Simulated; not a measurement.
**C₉H₈: geometry at several levels**

Aim: geometry at several levels, for C₉H₈, with the cost of each level.

Program: an electronic-structure code. Level of theory: the levels named in each step. These are calculated values, not measurements.

**What was measured.**

From NIST CCCBDB Release 22 (SRD 101), experimental dipoles, for the gas of C9H8: dipole moment 0.62 D.

The results are compared with them further down.

**1. The starting structure**

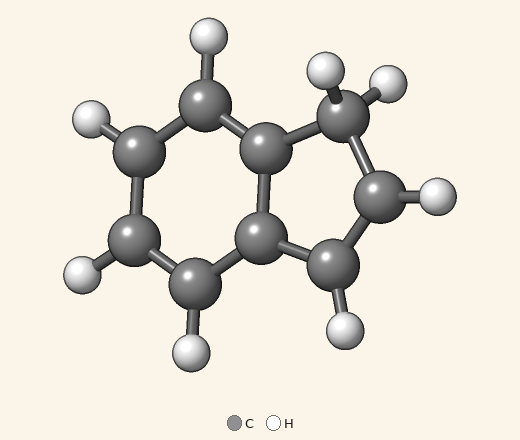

Start, viewed from a chosen angle; carbon grey, hydrogen white.

As a file:

```xyz
17

C    -2.3870    0.4052    0.1472
C    -1.4368    1.3394    0.2574
C    -0.1326    0.7217    0.1170
C     1.1433    1.2606    0.1569
C     2.2238    0.4108   -0.0142
C     2.0365   -0.9479   -0.2224
C     0.7601   -1.4935   -0.2616
C    -0.3197   -0.6547   -0.0898
C    -1.7883   -0.9493   -0.0802
H    -3.4501    0.5572    0.2084
H    -1.5848    2.3918    0.4231
H     1.2925    2.3185    0.3177
H     3.2275    0.8099    0.0139
H     2.8953   -1.5897   -0.3557
H     0.6220   -2.5532   -0.4239
H    -2.1247   -1.3879   -1.0183
H    -2.0601   -1.6476    0.7206
```

**2. A rough first relaxation, PBE-D4/def2-SVP**

This run stands in another session on the same molecule. It ended at:

```xyz
17

C    -2.4224    0.4063    0.1509
C    -1.4537    1.3555    0.2631
C    -0.1350    0.7323    0.1191
C     1.1602    1.2761    0.1566
C     2.2578    0.4169   -0.0168
C     2.0677   -0.9618   -0.2237
C     0.7710   -1.5102   -0.2617
C    -0.3250   -0.6617   -0.0900
C    -1.8065   -0.9514   -0.0808
H    -3.5063    0.5754    0.2159
H    -1.6150    2.4293    0.4353
H     1.3125    2.3545    0.3182
H     3.2798    0.8254    0.0097
H     2.9416   -1.6178   -0.3573
H     0.6294   -2.5905   -0.4240
H    -2.1522   -1.4100   -1.0353
H    -2.0871   -1.6769    0.7169
```

**3. Relaxation, HF/STO-3G**

File input.yaml:

```yaml
crystal:
  periodic: [false, false, false]
  atoms:
    - { symbol: C, position_ang: [-2.42235029, 0.40625084, 0.15088707] }
    - { symbol: C, position_ang: [-1.45365725, 1.35546056, 0.26313671] }
    - { symbol: C, position_ang: [-0.13502534, 0.73234553, 0.11907143] }
    - { symbol: C, position_ang: [1.16017519, 1.27612657, 0.15661584] }
    - { symbol: C, position_ang: [2.25781782, 0.41686714, -0.01679858] }
    - { symbol: C, position_ang: [2.06768612, -0.96183797, -0.22373046] }
    - { symbol: C, position_ang: [0.77102727, -1.51024047, -0.26173263] }
    - { symbol: C, position_ang: [-0.32504198, -0.66166735, -0.09002618] }
    - { symbol: C, position_ang: [-1.80652378, -0.95142901, -0.08077604] }
    - { symbol: H, position_ang: [-3.50625979, 0.5754117, 0.21588846] }
    - { symbol: H, position_ang: [-1.61495021, 2.42930362, 0.43531151] }
    - { symbol: H, position_ang: [1.31249286, 2.35454629, 0.31820419] }
    - { symbol: H, position_ang: [3.27981608, 0.82543943, 0.00968702] }
    - { symbol: H, position_ang: [2.94155085, -1.61776579, -0.35727443] }
    - { symbol: H, position_ang: [0.62942359, -2.59054407, -0.42397895] }
    - { symbol: H, position_ang: [-2.15222898, -1.4100415, -1.03533006] }
    - { symbol: H, position_ang: [-2.08707217, -1.67694551, 0.71686509] }
basis:
  gaussian: { orbitals: STO-3G }
hamiltonian:
  xc: hf
relax:
  f_tol: 0.004
  max_steps: 150
```

Command:

```console
> dft run input.yaml --threads 4 --pin off --max-ram 10240MiB --backend cpu --events-out ev --progress --plain --runs-dir out
```

What it wrote (excerpt; [...] marks lines left out):

```text
Warning: RAYON_NUM_THREADS=4 ignored (pool sized by the plan → 4); use --threads N
[...]
Functional definition: HF
[...]
838 factors; integrals over basis functions are off by at most 1.3e-5 eV
[...]
mean field -9286.34178438 eV, -341.2667660674 hartree, gradient 2.1e-5 eV, S^2 0.000000; 0 other end points of the search recorded, 0 dependent functions left out
[...]
reference -9286.34178438 eV, -341.2667660674 hartree; 31, 31 occupied and 22, 22 virtual orbitals, 838 factors
relax step   1: F+E_penalty+E_count = -9286.34178438 eV  Δ(F+E_penalty+E_count) = +0.000e0 eV  max|allowed force component| = 2.865e0 eV/Å  Δτ_max = 0.0000 Å  (33 SCF iters, accepted)
[...]
relax step   6: F+E_penalty+E_count = -9286.56013134 eV  Δ(F+E_penalty+E_count) = -1.715e-5 eV  max|allowed force component| = 4.433e-3 eV/Å  Δτ_max = 0.0007 Å  (29 SCF iters, accepted)
[...]
relax step   7: F+E_penalty+E_count = -9286.56013199 eV  Δ(F+E_penalty+E_count) = -6.459e-7 eV  max|allowed force component| = 1.977e-3 eV/Å  Δτ_max = 0.0003 Å  (29 SCF iters, accepted)
838 factors; integrals over basis functions are off by at most 1.4e-5 eV
[...]
mean field -9286.56013199 eV, -341.2747901940 hartree, gradient 2.6e-5 eV, S^2 0.000000; 1 other end points of the search recorded, 0 dependent functions left out
[...]
reference -9286.56013199 eV, -341.2747901940 hartree; 31, 31 occupied and 22, 22 virtual orbitals, 838 factors
Total energy: -9286.56013199 eV, -341.2747901940 hartree
Atom 0 at    -2.402067     0.423506     0.153677 Å, force    -0.000233    -0.000163    -0.000439 eV/Å
Atom 1 at    -1.463792     1.343568     0.261797 Å, force     0.000143    -0.000218     0.000460 eV/Å
Atom 2 at    -0.122502     0.714691     0.115768 Å, force     0.001210     0.001498    -0.000435 eV/Å
Atom 3 at     1.150938     1.256858     0.153277 Å, force    -0.001557     0.000126     0.000554 eV/Å
Atom 4 at     2.239215     0.408767    -0.017490 Å, force     0.000739    -0.001423    -0.000990 eV/Å
Atom 5 at     2.053792    -0.950633    -0.221062 Å, force     0.001213     0.001444     0.000506 eV/Å
Atom 6 at     0.773313    -1.496066    -0.258810 Å, force    -0.001977     0.000346    -0.000191 eV/Å
Atom 7 at    -0.308498    -0.656419    -0.089562 Å, force     0.000714    -0.001433    -0.000035 eV/Å
Atom 8 at    -1.803369    -0.960705    -0.082216 Å, force     0.000028    -0.000282     0.000493 eV/Å
Atom 9 at    -3.470374     0.580214     0.216824 Å, force    -0.000070    -0.000025    -0.000110 eV/Å
Atom 10 at    -1.611189     2.401241     0.430739 Å, force     0.000083    -0.000000     0.000029 eV/Å
Atom 11 at     1.301374     2.317130     0.311826 Å, force     0.000051     0.000044    -0.000109 eV/Å
Atom 12 at     3.243126     0.813221     0.008467 Å, force    -0.000037     0.000079     0.000276 eV/Å
Atom 13 at     2.914179    -1.594456    -0.351995 Å, force    -0.000105    -0.000139     0.000006 eV/Å
Atom 14 at     0.638034    -2.558447    -0.418258 Å, force     0.000150    -0.000059     0.000068 eV/Å
Atom 15 at    -2.139268    -1.391325    -1.026861 Å, force    -0.000207     0.000245    -0.000055 eV/Å
Atom 16 at    -2.076031    -1.659868     0.709899 Å, force    -0.000145    -0.000038    -0.000027 eV/Å
Dipole moment:    -0.098150    -0.044526    -0.003315 e Å
```

Wall time 4.9 s (4 threads of Arm Neoverse V2, shared host); peak memory 0.12 GiB.

The steps of the relaxation:

```
step  energy from step 1 (eV)  largest force component (eV/Å)
   1                   0.0000                          2.8651
   2                  -0.2146                          0.4486
   3                  -0.2181                          0.0838
   4                  -0.2183                          0.0193
   5                  -0.2183                          0.0169
   6                  -0.2183                          0.0044
   7                  -0.2183                          0.0020
```

Step 1 is the start.

Before: Bond lengths (14 of 18 bonds, heavy atoms first): C1–C2 1.361 Å, C2–C3 1.466 Å, C3–C4 1.405 Å, C4–C5 1.405 Å, C5–C6 1.407 Å, C6–C7 1.408 Å, C3–C8 1.422 Å, C7–C8 1.397 Å, C1–C9 1.509 Å, C8–C9 1.510 Å, C1–H10 1.099 Å, C2–H11 1.099 Å, C4–H12 1.101 Å, C5–H13 1.101 Å. Angles (14 of 30 angles, heavy atoms first): C1–C2–C3 109.6°, C2–C1–C9 110.5°, C2–C3–C4 131.5°, C2–C3–C8 108.1°, C4–C3–C8 120.4°, C3–C4–C5 118.7°, C4–C5–C6 120.8°, C5–C6–C7 120.7°, C6–C7–C8 118.9°, C3–C8–C7 120.6°, C3–C8–C9 108.6°, C7–C8–C9 130.9°, C1–C9–C8 103.2°, C1–C2–H11 126.1°.

After: Bond lengths (14 of 18 bonds, heavy atoms first): C1–C2 1.319 Å, C2–C3 1.489 Å, C3–C4 1.385 Å, C4–C5 1.390 Å, C5–C6 1.387 Å, C6–C7 1.392 Å, C3–C8 1.399 Å, C7–C8 1.380 Å, C1–C9 1.526 Å, C8–C9 1.526 Å, C1–H10 1.082 Å, C2–H11 1.081 Å, C4–H12 1.083 Å, C5–H13 1.083 Å. Angles (14 of 30 angles, heavy atoms first): C1–C2–C3 109.8°, C2–C1–C9 111.5°, C2–C3–C4 131.3°, C2–C3–C8 108.0°, C4–C3–C8 120.7°, C3–C4–C5 118.5°, C4–C5–C6 120.7°, C5–C6–C7 120.7°, C6–C7–C8 118.6°, C3–C8–C7 120.7°, C3–C8–C9 109.0°, C7–C8–C9 130.4°, C1–C9–C8 101.8°, C1–C2–H11 126.8°.

**4. Relaxation, HF/6-31G***

Edit input.yaml of step 3 so:

```diff
@@ -21,3 +21,3 @@
 basis:
-  gaussian: { orbitals: STO-3G }
+  gaussian: { orbitals: "6-31G*" }
 hamiltonian:
```

Command:

```console
> dft run input.yaml --threads 4 --pin off --max-ram 10240MiB --backend cpu --events-out ev --progress --plain --runs-dir out
```

What it wrote (excerpt; [...] marks lines left out):

```text
Warning: RAYON_NUM_THREADS=4 ignored (pool sized by the plan → 4); use --threads N
[...]
[... 1 set-up line as earlier in the session ...]
[...]
1759 factors; integrals over basis functions are off by at most 4.3e-4 eV
[...]
mean field -9400.33643185 eV, -345.4559920936 hartree, gradient 1.4e-5 eV, S^2 0.000000; 0 other end points of the search recorded, 0 dependent functions left out
[...]
reference -9400.33643185 eV, -345.4559920936 hartree; 31, 31 occupied and 120, 120 virtual orbitals, 1759 factors
relax step   1: F+E_penalty+E_count = -9400.33643185 eV  Δ(F+E_penalty+E_count) = +0.000e0 eV  max|allowed force component| = 1.598e0 eV/Å  Δτ_max = 0.0000 Å  (39 SCF iters, accepted)
[...]
relax step   5: F+E_penalty+E_count = -9400.53401278 eV  Δ(F+E_penalty+E_count) = -1.279e-5 eV  max|allowed force component| = 4.233e-3 eV/Å  Δτ_max = 0.0009 Å  (28 SCF iters, accepted)
[...]
Atom 7 at    -0.313613    -0.654570    -0.089113 Å, force    -0.001144    -0.000002     0.000360 eV/Å
Atom 8 at    -1.795308    -0.954139    -0.081476 Å, force     0.001850    -0.000808    -0.000109 eV/Å
Atom 9 at    -3.454232     0.581844     0.216458 Å, force     0.000537     0.000326    -0.000004 eV/Å
Atom 10 at    -1.610108     2.388613     0.428770 Å, force     0.000377    -0.000077    -0.000000 eV/Å
Atom 11 at     1.296087     2.309286     0.310746 Å, force    -0.000499    -0.000118     0.000095 eV/Å
Atom 12 at     3.232127     0.811139     0.008691 Å, force     0.000197     0.000373    -0.000117 eV/Å
Atom 13 at     2.903199    -1.590759    -0.351081 Å, force     0.000069    -0.000166     0.000233 eV/Å
Atom 14 at     0.632407    -2.548034    -0.416470 Å, force     0.000316    -0.000115    -0.000028 eV/Å
Atom 15 at    -2.131186    -1.386969    -1.021234 Å, force    -0.000063     0.000361    -0.000067 eV/Å
Atom 16 at    -2.068278    -1.653887     0.705379 Å, force    -0.000040     0.000126     0.000109 eV/Å
Dipole moment:    -0.118186    -0.044100    -0.002515 e Å
```

It took 14 s on 4 threads of Arm Neoverse V2, shared host; peak memory 0.46 GiB.

Relaxation path:

```
step  energy from step 1 (eV)  largest force component (eV/Å)
   1                   0.0000                          1.5976
   2                  -0.1888                          0.4192
   3                  -0.1975                          0.0406
   4                  -0.1976                          0.0156
   5                  -0.1976                          0.0042
   6                  -0.1976                          0.0019
```

Step 1 is the start.

Before: Bond lengths (14 of 18 bonds, heavy atoms first): C1–C2 1.361 Å, C2–C3 1.466 Å, C3–C4 1.405 Å, C4–C5 1.405 Å, C5–C6 1.407 Å, C6–C7 1.408 Å, C3–C8 1.422 Å, C7–C8 1.397 Å, C1–C9 1.509 Å, C8–C9 1.510 Å, C1–H10 1.099 Å, C2–H11 1.099 Å, C4–H12 1.101 Å, C5–H13 1.101 Å. Angles (14 of 30 angles, heavy atoms first): C1–C2–C3 109.6°, C2–C1–C9 110.5°, C2–C3–C4 131.5°, C2–C3–C8 108.1°, C4–C3–C8 120.4°, C3–C4–C5 118.7°, C4–C5–C6 120.8°, C5–C6–C7 120.7°, C6–C7–C8 118.9°, C3–C8–C7 120.6°, C3–C8–C9 108.6°, C7–C8–C9 130.9°, C1–C9–C8 103.2°, C1–C2–H11 126.1°.

After: Bond lengths (14 of 18 bonds, heavy atoms first): C1–C2 1.327 Å, C2–C3 1.473 Å, C3–C4 1.383 Å, C4–C5 1.389 Å, C5–C6 1.387 Å, C6–C7 1.391 Å, C3–C8 1.397 Å, C7–C8 1.378 Å, C1–C9 1.511 Å, C8–C9 1.512 Å, C1–H10 1.074 Å, C2–H11 1.074 Å, C4–H12 1.076 Å, C5–H13 1.076 Å. Angles (14 of 30 angles, heavy atoms first): C1–C2–C3 109.6°, C2–C1–C9 111.2°, C2–C3–C4 131.2°, C2–C3–C8 108.0°, C4–C3–C8 120.7°, C3–C4–C5 118.6°, C4–C5–C6 120.7°, C5–C6–C7 120.6°, C6–C7–C8 118.9°, C3–C8–C7 120.5°, C3–C8–C9 109.0°, C7–C8–C9 130.5°, C1–C9–C8 102.2°, C1–C2–H11 126.1°.

**5. Relaxation, LDA/def2-SVP**

Edit input.yaml of step 4 so:

```diff
@@ -21,5 +21,5 @@
 basis:
-  gaussian: { orbitals: "6-31G*" }
+  gaussian: { orbitals: def2-SVP }
 hamiltonian:
-  xc: hf
+  xc: lda
 relax:
```

Command:

```console
> dft run input.yaml --threads 4 --pin off --max-ram 10240MiB --backend cpu --events-out ev --progress --plain --runs-dir out
```

What it wrote (excerpt; [...] marks lines left out):

```text
Warning: RAYON_NUM_THREADS=4 ignored (pool sized by the plan → 4); use --threads N
[...]
Functional definition: SPW92
[...]
1886 factors; their error is unknown
[...]
mean field -9369.02636761 eV, -344.3053684556 hartree, gradient 4.2e-5 eV, S^2 0.000000; 0 other end points of the search recorded, 0 dependent functions left out
[...]
reference -9369.02640188 eV, -344.3053697149 hartree; 31, 31 occupied and 135, 135 virtual orbitals, 1886 factors
relax step   1: F+E_penalty+E_count = -9369.02636761 eV  Δ(F+E_penalty+E_count) = +0.000e0 eV  max|allowed force component| = 6.041e-1 eV/Å  Δτ_max = 0.0000 Å  (33 SCF iters, accepted)
[...]
relax step   4: F+E_penalty+E_count = -9369.05504139 eV  Δ(F+E_penalty+E_count) = -4.901e-5 eV  max|allowed force component| = 1.154e-2 eV/Å  Δτ_max = 0.0013 Å  (35 SCF iters, accepted)
[...]
Atom 7 at    -0.324903    -0.656327    -0.088964 Å, force    -0.001028    -0.002008    -0.000434 eV/Å
Atom 8 at    -1.790570    -0.940900    -0.079546 Å, force     0.001815     0.000661    -0.000005 eV/Å
Atom 9 at    -3.490606     0.571441     0.215897 Å, force     0.000826     0.000042     0.000207 eV/Å
Atom 10 at    -1.608510     2.421330     0.433727 Å, force    -0.000580     0.000983     0.000033 eV/Å
Atom 11 at     1.303895     2.348118     0.316669 Å, force    -0.000218     0.000152     0.000104 eV/Å
Atom 12 at     3.265393     0.822461     0.009174 Å, force     0.000313     0.000217     0.000169 eV/Å
Atom 13 at     2.926673    -1.614264    -0.355603 Å, force     0.000541    -0.000146    -0.000113 eV/Å
Atom 14 at     0.619963    -2.582459    -0.421574 Å, force    -0.000160    -0.000246     0.000176 eV/Å
Atom 15 at    -2.136920    -1.402547    -1.035776 Å, force     0.000301     0.000304    -0.000467 eV/Å
Atom 16 at    -2.072938    -1.672914     0.715381 Å, force     0.000083     0.000277     0.000219 eV/Å
Dipole moment:    -0.152499    -0.093107    -0.008831 e Å
```

Run time: 12 s. Hardware: 4 threads of Arm Neoverse V2, shared host; peak memory 0.24 GiB.

The steps of the relaxation:

```csv
step,E - E(step 1) (eV),largest force component (eV/Å)
1,0.0000,0.6041
2,-0.0257,0.2702
3,-0.0286,0.0384
4,-0.0287,0.0115
5,-0.0287,0.0020
```

Step 1 is the start.

Before: Bond lengths (14 of 18 bonds, heavy atoms first): C1–C2 1.361 Å, C2–C3 1.466 Å, C3–C4 1.405 Å, C4–C5 1.405 Å, C5–C6 1.407 Å, C6–C7 1.408 Å, C3–C8 1.422 Å, C7–C8 1.397 Å, C1–C9 1.509 Å, C8–C9 1.510 Å, C1–H10 1.099 Å, C2–H11 1.099 Å, C4–H12 1.101 Å, C5–H13 1.101 Å. Angles (14 of 30 angles, heavy atoms first): C1–C2–C3 109.6°, C2–C1–C9 110.5°, C2–C3–C4 131.5°, C2–C3–C8 108.1°, C4–C3–C8 120.4°, C3–C4–C5 118.7°, C4–C5–C6 120.8°, C5–C6–C7 120.7°, C6–C7–C8 118.9°, C3–C8–C7 120.6°, C3–C8–C9 108.6°, C7–C8–C9 130.9°, C1–C9–C8 103.2°, C1–C2–H11 126.1°.

After: Bond lengths (14 of 18 bonds, heavy atoms first): C1–C2 1.354 Å, C2–C3 1.452 Å, C3–C4 1.396 Å, C4–C5 1.394 Å, C5–C6 1.397 Å, C6–C7 1.398 Å, C3–C8 1.413 Å, C7–C8 1.387 Å, C1–C9 1.492 Å, C8–C9 1.493 Å, C1–H10 1.102 Å, C2–H11 1.102 Å, C4–H12 1.104 Å, C5–H13 1.104 Å. Angles (14 of 30 angles, heavy atoms first): C1–C2–C3 109.5°, C2–C1–C9 110.4°, C2–C3–C4 131.6°, C2–C3–C8 108.1°, C4–C3–C8 120.4°, C3–C4–C5 118.8°, C4–C5–C6 120.8°, C5–C6–C7 120.6°, C6–C7–C8 118.9°, C3–C8–C7 120.6°, C3–C8–C9 108.5°, C7–C8–C9 130.9°, C1–C9–C8 103.5°, C1–C2–H11 126.0°.

[end of part 1 of 2]
